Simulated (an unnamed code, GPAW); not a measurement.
# Polarisability and absorbance of two-dimensional MnS2 (model structure), part 2 of 2

Aim: how much light one layer of MnS2 (model structure) absorbs, and at which energies. The structure is a model built here, which may or may not match a known phase. The cell is first relaxed with the unnamed code.

GPAW 26.7.0; DFT, PBE, plane-wave PAW (GPAW data sets), scalar-relativistic, RPA, optical limit.

So far: The structure; Relaxation.

### 3. Ground state

The self-consistent density comes first; it also tells whether there is a gap, which decides the occupations and the need for a Drude term.

This step: DFT, PBE, plane-wave PAW (GPAW data sets), scalar-relativistic, ground state (GPAW 26.7.0).

The cell differs from the one that the last finished run ended in (c 28.577 → 17.897 Å).

Input file gs.py:

```python
from ase import Atoms
from ase.dft.bandgap import bandgap
from gpaw import GPAW, PW, FermiDirac

atoms = Atoms(['Mn', 'S', 'S'],
              cell=[[3.333642647702, 0.000000002707, 0.000000000000],
                    [1.666821321507, 2.887019221402, 0.000000000000],
                    [0.000000000000, 0.000000000000, 17.896890730000]],
              scaled_positions=[[0.666666666667, 0.666666666667, 0.500000000000],
                                [0.000000000000, 0.000000000000, 0.573952639200],
                                [0.333333333333, 0.333333333333, 0.426047360800]],
              pbc=[True, True, False])
atoms.set_initial_magnetic_moments([4.0, 0.0, 0.0])
atoms.calc = GPAW(mode=PW(400), xc='PBE', kpts={'size': (8, 8, 1), 'gamma': True},
                  occupations=FermiDirac(0.05), maxiter=150, txt='gs.txt')
print('energy (eV)', atoms.get_potential_energy())
print('Fermi level (eV)', atoms.calc.get_fermi_level())
print('valence electrons', atoms.calc.get_number_of_electrons())
print('gap (eV)', bandgap(atoms.calc, output=None)[0])
print('direct gap (eV)', bandgap(atoms.calc, direct=True, output=None)[0])
print('moments', atoms.get_magnetic_moments().round(3).tolist())
atoms.calc.write('gs.gpw')
```

The run is started by

```bash
> OMP_NUM_THREADS=1 python gs.py
```

Numbers of over 12 decimals in the logs are rounded to 6 here.

Output:

```text
__  _  _
 | _ |_)|_||  |
 |__||  | ||/\| - 26.7.0

Versions:
  Python: 3.12.14
  ASE:    3.29.0
  Numpy:  2.5.5
  Scipy:  1.18.1
  Libxc:  7.0.0

Input parameters:
  mode=PW(ecut=400.0),
  kpts=MonkhorstPack(size=(8, 8, 1), gamma=True),
  maxiter=150,
  occupations=Occupations(name='fermi-dirac', width=0.05, fixmagmom=False),
  xc=XC(name='PBE')

Diagonalizing LCAO Hamiltonian
Converting LCAO to pw mode

       S         Mn

            S

Atoms  # Å, Bohr magnetons
|   | symbol |        x |        y |         z |    initial magnetic moments |
| 0 |     Mn | 3.333643 | 1.924679 |  8.948445 | ( 0.0000,  0.0000,  4.0000) |
| 1 |      S | 0.000000 | 0.000000 | 10.271968 | ( 0.0000,  0.0000,  0.0000) |
| 2 |      S | 1.666821 | 0.962340 |  7.624923 | ( 0.0000,  0.0000,  0.0000) |

Unit cell  # Å
| periodic |        x |        y |         z |   lengths |    angles |
|      yes | 3.333643 | 0.000000 |  0.000000 |  3.333643 | 90.000000 |
|      yes | 1.666821 | 2.887019 |  0.000000 |  3.333643 | 90.000000 |
|       no | 0.000000 | 0.000000 | 17.896891 | 17.896891 | 60.000000 |

Number of symmetries: 6
Symmetry operations  # r_c * U_cc + t_c -> r_c
|   | kind |            matrix            |
| 0 |  E   |  1, 0, 0,  0, 1, 0,  0, 0, 1 |
| 1 |  σ   |  1,-1, 0,  0,-1, 0,  0, 0, 1 |
| 2 |  σ   |  0, 1, 0,  1, 0, 0,  0, 0, 1 |
| 3 |  C3  |  0,-1, 0,  1,-1, 0,  0, 0, 1 |
| 4 |  C3  | -1, 1, 0, -1, 0, 0,  0, 0, 1 |
| 5 |  σ   | -1, 0, 0, -1, 1, 0,  0, 0, 1 |

BZ-sampling:
  Number of BZ points: 64
  Number of IBZ points: 10

  Monkhorst-Pack size: [8, 8, 1]
  Monkhorst-Pack shift: [0.0625, 0.0625, 0.0]

K-points  # in reciprocal-cell coordinates
|   |                                coordinates |     weight |
| 0 | (  0.00000000,   0.00000000,   0.00000000) | 0.01562500 |
| 1 | (  0.12500000,   0.12500000,   0.00000000) | 0.09375000 |
| 2 | (  0.25000000,   0.12500000,   0.00000000) | 0.09375000 |
| 3 | (  0.25000000,   0.25000000,   0.00000000) | 0.09375000 |
| 4 | (  0.37500000,  -0.25000000,   0.00000000) | 0.09375000 |
| 5 | (  0.37500000,   0.25000000,   0.00000000) | 0.18750000 |
| 6 | (  0.37500000,   0.37500000,   0.00000000) | 0.09375000 |
| 7 | (  0.50000000,   0.25000000,   0.00000000) | 0.09375000 |
| 8 | (  0.50000000,   0.37500000,   0.00000000) | 0.18750000 |
| 9 | (  0.50000000,   0.50000000,   0.00000000) | 0.04687500 |

Plane wave coefficients: 3203
Cutoff: 400.0 eV

Spin-components: 2 (collinear spins)
Bands:           21
Projectors:      16
Spin-degeneracy: 1
Datatype:        complex128

Parallelization:
  kpt:    1
  domain: 1
  band:   1

Density:
  Valence electrons: 27.0
  Components: 2
  Grid points: [16 16 84]
  Charge: 0.0  # |e|

Potential:
  Grid points: [16 16 84]

species:
  Mn:
    name:    Manganese
    id:
    Z:       25.0
    valence: 15
    core:    10
    charge:  0.0  # [|e|]
    compensation charges:
      type: gauss
      rc: 0.38  # [Å]
      lmax: 2
    cutoffs:
      filter: 2.14  # [Å]
      core: 0.86  # [Å]
    projectors
    | kind |    occ | energy [eV] | rcut [Å] |
    |   3s |  2.000 |     -85.859 |    1.275 |
    |   4s |  2.000 |      -5.106 |    1.275 |
    |   3p |  6.000 |     -54.597 |    1.281 |
    |   4p |  0.000 |      -1.371 |    1.281 |
    |   3d |  5.000 |      -6.771 |    1.138 |
    |    d |        |      20.441 |    1.138 |

    Using partial waves for Mn as LCAO basis

  S:
    name:    Sulfur
    id:
    Z:       16.0
    valence: 6
    core:    10
    charge:  0.0  # [|e|]
    compensation charges:
      type: gauss
      rc: 0.24  # [Å]
      lmax: 2
    cutoffs:
      filter: 1.77  # [Å]
      core: 1.66  # [Å]
    projectors
    | kind |    occ | energy [eV] | rcut [Å] |
    |   3s |  2.000 |     -17.254 |    0.974 |
    |   3p |  4.000 |      -7.008 |    0.979 |
    |    s |        |       9.957 |    0.974 |
    |    p |        |      20.203 |    0.979 |
    |    d |        |       0.000 |    0.900 |

    Using partial waves for S as LCAO basis

Reference energy: -53229.327868  # eV

eigensolver:
  PPCG
  Converge bands: occupied
  niter=2

density mixing:
  MSR1-Mixer
  Pratt-step length: 0.05
  Maximum mixing coefficient: 0.75
  Old densities: 10
  SVD Regularization: 0.005
  Good broyden scale: 1.0
  Trust region scale: 1.0
  Backstep threshold: 4.0
  History deletion threshold: 6.0
  Fourier metric: weight=20.0, sigma=0.015

occupation numbers:
  Fermi-Dirac:
    width: 0.0500  # eV

poisson solver:
  ecut: 3200.0  # eV

xc functional:
  name: PBE with 2 nearest neighbor stencil

convergence criteria:
- Maximum [total energy] change in last 3 cyles: 0.0005 eV / valence electron
- Maximum integral of absolute [dens]ity change: 0.0001 electrons / valence electron
- Maximum integral of absolute [eigenst]ate change: 4e-08 eV^2 / valence electron
maximum number of iterations: 150

SCF iterations
|iter     |      energy | eigst |  dens |  magmom |
|iter:   1||  -19.336350 | +0.14 |       |  +4.0028|
|iter:   2||  -19.361780 | -1.07 | -1.07 |  +3.9527|
|iter:   3||  -19.835144 | -0.92 | -1.10 |  +3.3809|
|iter:   4||  -19.775161 | -1.12 | -1.20 |  +3.3312|
|iter:   5||  -19.511955 | -1.71 | -1.17 |  +3.1311|
|iter:   6||  -19.533569 | -2.54 | -1.74 |  +2.9191|
|iter:   7||  -19.536461 | -3.07 | -2.17 |  +2.9018|
|iter:   8||  -19.537044c| -3.72 | -2.52 |  +2.9256|
|iter:   9||  -19.537085c| -3.85 | -2.72 |  +2.9281|
|iter:  10||  -19.536931c| -4.31 | -2.79 |  +2.9339|
|iter:  11||  -19.536941c| -5.04 | -3.51 |  +2.9362|
|iter:  12||  -19.536944c| -5.47 | -3.99 |  +2.9367|
|iter:  13||  -19.536945c| -5.80 | -4.49c|  +2.9367|
|iter:  14||  -19.536946c| -6.11 | -4.93c|  +2.9367|
|iter:  15||  -19.536946c| -6.40 | -5.49c|  +2.9367|
|iter:  16||  -19.536946c| -6.72 | -5.83c|  +2.9367|
|iter:  17||  -19.536946c| -7.08 | -6.08c|  +2.9367|
|iter:  18||  -19.536946c| -7.44c| -6.63c|  +2.9367|

Converged in 18 steps
Energy contributions relative to reference atoms: (reference = -53229.327868)

Energy contributions:
  Kinetic:          14.080084
  Coulomb:         -15.029891
  Zero:              0.265264
  External:          0.000000
  Xc:              -18.847968
  Entropy:          -0.008871
  Spinorbit:         0.000000
  ----------------------------
  Free energy:     -19.541381
  Extrapolated:    -19.536946

dipole moment: (-15.929029, -9.196629, 0.000005)  # |e|*Ang

Total magnetic moment: (0.000000, 0.000000, 2.936749)

Local magnetic moments
|        x |        y |         z |
| 0.000000 | 0.000000 |  2.828461 |  # Mn   0
| 0.000000 | 0.000000 | -0.019130 |  # S    1
| 0.000000 | 0.000000 | -0.019130 |  # S    2

Fermi level: -2.133
Eigenvalues  # (at kpt = [0.000, 0.000, 0.000])
| band index |      eig [eV] | occ [0-1] |      eig [eV] | occ [0-1] |
|          0 |       -83.538 |     1.000 |       -80.395 |     1.000 |
|        ... |               |           |               |           |
|          4 |       -16.433 |     1.000 |       -16.361 |     1.000 |
|          5 |       -14.791 |     1.000 |       -14.794 |     1.000 |
|          6 |        -7.546 |     1.000 |        -6.931 |     1.000 |
|          7 |        -6.365 |     1.000 |        -5.221 |     1.000 |
|          8 |        -6.365 |     1.000 |        -5.221 |     1.000 |
|          9 |        -4.846 |     1.000 |        -3.484 |     1.000 |
|         10 |        -4.843 |     1.000 |        -2.118 |     0.427 |
|         11 |        -3.842 |     1.000 |        -2.118 |     0.427 |
|         12 |        -3.458 |     1.000 |        -2.013 |     0.082 |
|         13 |        -2.116 |     0.417 |        -2.008 |     0.075 |
|         14 |        -2.116 |     0.417 |        -1.196 |     0.000 |
|         15 |         0.005 |     0.000 |         0.973 |     0.000 |
|         16 |         0.005 |     0.000 |         0.973 |     0.000 |
|         17 |         2.935 |     0.000 |         3.016 |     0.000 |
|         18 |         3.277 |     0.000 |         3.304 |     0.000 |
|        ... |               |           |               |           |
|         20 |         4.112 |     0.000 |         4.324 |     0.000 |

No gap
No difference between direct/indirect transitions
vacuum-level: 3.596  # V

--- standard output ---
energy (eV) -19.536946
Fermi level (eV) -2.133141
valence electrons 27.0
gap (eV) 0.0
direct gap (eV) 0.0
moments [2.828, -0.019, -0.019]
```

Numbers from this step:

* energy: -19.54 eV
* Fermi energy: -2.133 eV
* electrons: 27
* site moments: 2.828, -0.019, -0.019 μB

There are states at the Fermi level within the smearing, so the occupations stay smeared and the carriers get a Drude term.

### 4. Bands for the response

At the fixed density, many empty bands are solved on the mesh of the response, since the spectrum sums over them.

This step: DFT, PBE, plane-wave PAW (GPAW data sets), scalar-relativistic, bands at fixed density (GPAW 26.7.0).

Input file nscf.py:

```python
from ase.dft.bandgap import bandgap
from gpaw import GPAW, FermiDirac

calc = GPAW('gs.gpw').fixed_density(kpts={'size': (30, 30, 1), 'gamma': True}, nbands=53, convergence={'bands': 47},
                                    occupations=FermiDirac(0.05), txt='nscf.txt')
print('gap (eV)', bandgap(calc, output=None)[0])
print('direct gap (eV)', bandgap(calc, direct=True, output=None)[0])
print('top band over the Fermi level (eV)', min(calc.get_eigenvalues(kpt=k)[46] for k in range(len(calc.get_ibz_k_points()))) - calc.get_fermi_level())
calc.write('full.gpw', mode='all')
```

The run is started by

```bash
> OMP_NUM_THREADS=1 python nscf.py
```

Output:

```text
Diagonalizing LCAO Hamiltonian
Converting LCAO to pw mode
convergence criteria:
- Maximum integral of absolute [eigenst]ate change: 4e-08 eV^2 / valence electron
maximum number of iterations: 150

SCF iterations
|iter     |      energy | eigst |  dens |  magmom |
|iter:   1||             | +3.37 |       |  +2.9367|
|iter:   2||             | +2.08 |       |  +2.9367|
|iter:   3||             | +1.26 |       |  +2.9367|
|iter:   4||             | +0.24 |       |  +2.9367|
|iter:   5||             | -0.66 |       |  +2.9367|
|iter:   6||             | -1.59 |       |  +2.9367|
|iter:   7||             | -2.36 |       |  +2.9367|
|iter:   8||             | -3.17 |       |  +2.9367|
|iter:   9||             | -3.85 |       |  +2.9367|
|iter:  10||             | -4.56 |       |  +2.9367|
|iter:  11||             | -5.16 |       |  +2.9367|
|iter:  12||             | -5.77 |       |  +2.9367|
|iter:  13||             | -6.29 |       |  +2.9367|
|iter:  14||             | -6.78 |       |  +2.9367|
|iter:  15||             | -7.18 |       |  +2.9367|
|iter:  16||             | -7.53c|       |  +2.9367|
SCF steps: 16
  __  _  _
 | _ |_)|_||  |
 |__||  | ||/\| - 26.7.0

Versions:
  Python: 3.12.14
  ASE:    3.29.0
  Numpy:  2.5.5
  Scipy:  1.18.1
  Libxc:  7.0.0

Input parameters:
  mode=PW(ecut=400.0),
  convergence={'bands': 47},
  gpts=array([16, 16, 84]),
  kpts=MonkhorstPack(size=(30, 30, 1), gamma=True),
  maxiter=150,
  nbands=53,
  occupations=Occupations(name='fermi-dirac', width=0.05, fixmagmom=False),
  parallel={},
  xc=XC(name='PBE')

--- standard output ---
gap (eV) 0.0
direct gap (eV) 0.0
top band over the Fermi level (eV) 18.394465
```

### 5. Dielectric function, RPA

Transitions between filled and empty bands, summed over the zone, give the optical response, so mesh, band count and broadening shape it.

The induced potential is part of this response.

This step: DFT, PBE, plane-wave PAW (GPAW data sets), scalar-relativistic, RPA, optical limit (GPAW 26.7.0).

Input file df.py:

```python
from gpaw.response.df import DielectricFunction

df = DielectricFunction('full.gpw', frequencies={'type': 'nonlinear', 'domega0': 0.03, 'omega2': 8},
                        ecut=50,
                        eta=0.05,
                        nbands=47,
                        truncation='2D',
                        rate=0.1,
                        txt='df.txt')
for direction in ['x', 'z']:
    df.get_polarizability(xc='RPA', direction=direction, filename=f'df_{direction}.csv')
```

The run is started by

```bash
> OMP_NUM_THREADS=1 python df.py
```

Output:

```text
Using integrator: PointIntegrator
NonLinearFrequencyDescriptor(from 0.000 to 105.287 eV, 545 points)
Nonperiodic BCs:  [False False  True]
Using integrator: PointIntegrator
NonLinearFrequencyDescriptor(from 0.000 to 105.287 eV, 545 points)
Nonperiodic BCs:  [False False  True]
Using integrator: PointIntegrator

Calculating chi0 body with:
    Ground state adapter containing:
    Number of spins: 2
    Number of kpoints: 900
    Number of irreducible kpoints: 91
    Number of completely occupied states: 10
    Number of partially occupied states: 15

    Linear response parametrization:
    q_c: [0.0, 0.0, 0.0]
    Number of frequency points: 545
    Planewave cutoff: 50.0
    Number of bands: 47
    Number of planewaves: 123
    Broadening (eta): 0.05

Integrating chi0 body.

Symmetries of q_c:
    Direct symmetries (Uq -> q): 6
    Indirect symmetries (TUq -> q): 6
In total 12 allowed symmetries.

91 groups of equivalent kpoints. 89.888889% reduction.

Integral kind: spectral function

Calculating chi0 optical extensions with:
    Ground state adapter containing:
    Number of spins: 2
    Number of kpoints: 900
    Number of irreducible kpoints: 91
    Number of completely occupied states: 10
    Number of partially occupied states: 15

    Linear response parametrization:
    Number of frequency points: 545
    Planewave cutoff: 50.0
    Number of bands: 47
    Number of planewaves: 123
    Broadening (eta): 0.05
Integrating chi0 head and wings.

Symmetries of q_c:
    Direct symmetries (Uq -> q): 6
    Indirect symmetries (TUq -> q): 6
In total 12 allowed symmetries.

91 groups of equivalent kpoints. 89.888889% reduction.

Integral kind: spectral function wings

Calculating drude chi0 with:
    Number of frequency points:545
    Plasma frequency decay rate: 0.1 eV

    Ground state adapter containing:
    Number of spins: 2
    Number of kpoints: 900
    Number of irreducible kpoints: 91
    Number of completely occupied states: 10
    Number of partially occupied states: 15

Symmetries of q_c:
    Direct symmetries (Uq -> q): 6
    Indirect symmetries (TUq -> q): 6
In total 12 allowed symmetries.

91 groups of equivalent kpoints. 89.888889% reduction.

Integral kind: intraband
Plasma frequency:
[[0.7 +0.j 0.  -0.j 0.  -0.j]
 [0.  -0.j 0.7 +0.j 0.  +0.j]
 [0.  -0.j 0.  +0.j 0.03-0.j]]
```

Some rows of df_x.csv (energy; Re and Im without local fields; Re and Im with them):

```text
0.000000, 100.364208, 0.000000, 99.832824, 0.000000
0.460735, 3.211357, 6.986415, 2.787825, 6.959522
0.943989, 8.578271, 4.488000, 8.079299, 4.495970
1.451455, 9.145871, 6.850549, 8.362438, 6.687652
1.984998, 0.384792, 8.707837, -0.085311, 8.086116
2.546682, 0.753405, 5.040331, 0.590390, 4.453257
3.138794, 0.321441, 6.530843, 0.584712, 6.010562
3.763875, -1.355536, 4.181739, -1.051342, 4.011820
4.424758, -1.881238, 2.894709, -1.835057, 3.037076
5.124608, -0.700552, 1.896113, -0.781887, 1.993959
5.866977, -0.762250, 1.472741, -0.900834, 1.509372
6.655862, -0.090060, 0.699619, -0.384333, 0.735150
7.495775, 0.095241, 1.440651, -0.180357, 1.309024
8.391833, 0.198254, 1.482713, -0.033837, 1.295293
9.349861, 0.323724, 1.543526, -0.031521, 1.229422
10.376517, -0.032088, 2.222471, -0.097048, 1.566924
11.479449, -0.867249, 1.983371, -0.604033, 1.405035
12.667487, -1.338297, 1.426317, -0.823240, 1.150040
13.950874, -1.035660, 0.794748, -0.740478, 0.615191
15.341572, -1.018860, 0.499841, -0.510811, 0.534042
16.853625, -0.804604, 0.277401, -0.537745, 0.514543
```

The absorbance of the free sheet, E ∥ x has structure finer than the step of the table below, so its rows give means over 1 eV, whole bins alone (the curve runs from 0.305 to 18.4 eV). Peaks (eV: height): 1.9: 11.9, 3.3: 11.2, 4.3: 9.63, 5.6: 6.68, 7.4: 6.63, 9.0: 8.48, 10.6: 10.4.

Sum at mesh points, not converged in k. The absorbance of the free sheet, E ∥ x by photon energy; means over each step:

```
photon energy (eV)  absorbance of the free sheet, E ∥ x (%)
                 1                                     2.91
                 2                                     8.91
                 3                                     8.75
                 4                                     8.47
                 5                                     5.75
                 6                                     5.05
                 7                                     4.52
                 8                                     6.09
                 9                                     7.18
                10                                     8.77
                11                                     9.67
                12                                     8.58
                13                                     7.36
                14                                     5.46
                15                                     4.78
                16                                     5.10
                17                                     5.00
```

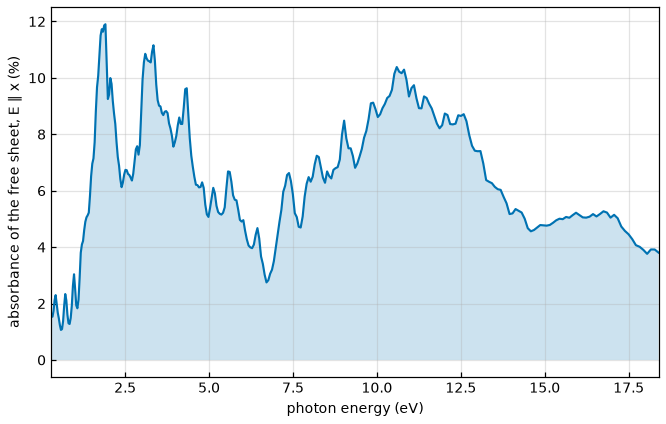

Absorbance of the free sheet, E ∥ x against photon energy.

The Im polarisability per area has structure finer than the step of the table below, so its rows give means over 1 eV, whole bins alone (the curve runs from 0.305 to 18.4 eV). Peaks (eV: height): E ∥ x 0.4: 8.61, 0.7: 5.25, 1.0: 5.04, 1.8: 11.6, 3.1: 6.19; E ∥ z 6.5: 0.128, 8.0: 0.180.

Sum at mesh points, not converged in k. Im polarisability per area against photon energy; means over each step:

```
photon energy (eV)  E ∥ x (Å)  E ∥ z (Å)
                 1       4.47    0.00451
                 2       8.02     0.0183
                 3       5.01     0.0230
                 4       3.67     0.0173
                 5       1.94     0.0114
                 6       1.41     0.0283
                 7       1.06     0.0858
                 8       1.27      0.144
                 9       1.35     0.0901
                10       1.51     0.0868
                11       1.54      0.111
                12       1.23      0.149
                13      0.967      0.174
                14      0.650      0.190
                15      0.526      0.186
                16      0.528      0.221
                17      0.487      0.265
```

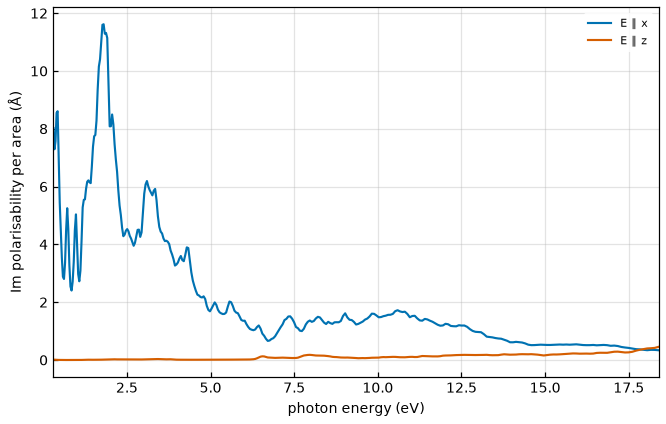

Im polarisability per area against photon energy.

### 6. What came out

In words: At this level (PBE, RPA) the MnS2 sheet is metallic or nearly so and absorbs 7.6 % of green light at normal incidence. The carriers' damping of 0.1 eV is typed, not computed; it shapes the response at the lowest energies. The magnetic state comes from one start and need not be the lowest. The curves end at 18 eV, about where the summed bands run out. GPAW gives the polarisability directly, with the Coulomb interaction cut off across the sheet. In this version of GPAW the matrix elements of the optical limit are incomplete, which can lower ε − 1 by up to a tenth where first-row anions or d states rule, and shift it by more in d metals. GPAW's carrier term has the form −ωp²/(ω + i·rate)², which damps like twice the rate and fails at low energy, so the curves leave the lowest energies out. The sum runs over mesh points 0.07 Å⁻¹ apart with no interpolation, so peaks are partly noise of the mesh, and the Drude plasma energy, a sum over the Fermi surface, isn't converged.

[Machine, clock and banner lines and Python warnings are left out of the logs.]

[Logs are printed without paths, hosts, clocks, repeated set-up lines and the standing remarks that a program may print on its own settings, such as how far it seeks lower states.]

[Hosts, paths, dates, database ids (printed as entryN), source tags and the programs' standing remarks are cut or masked in the printed files.]
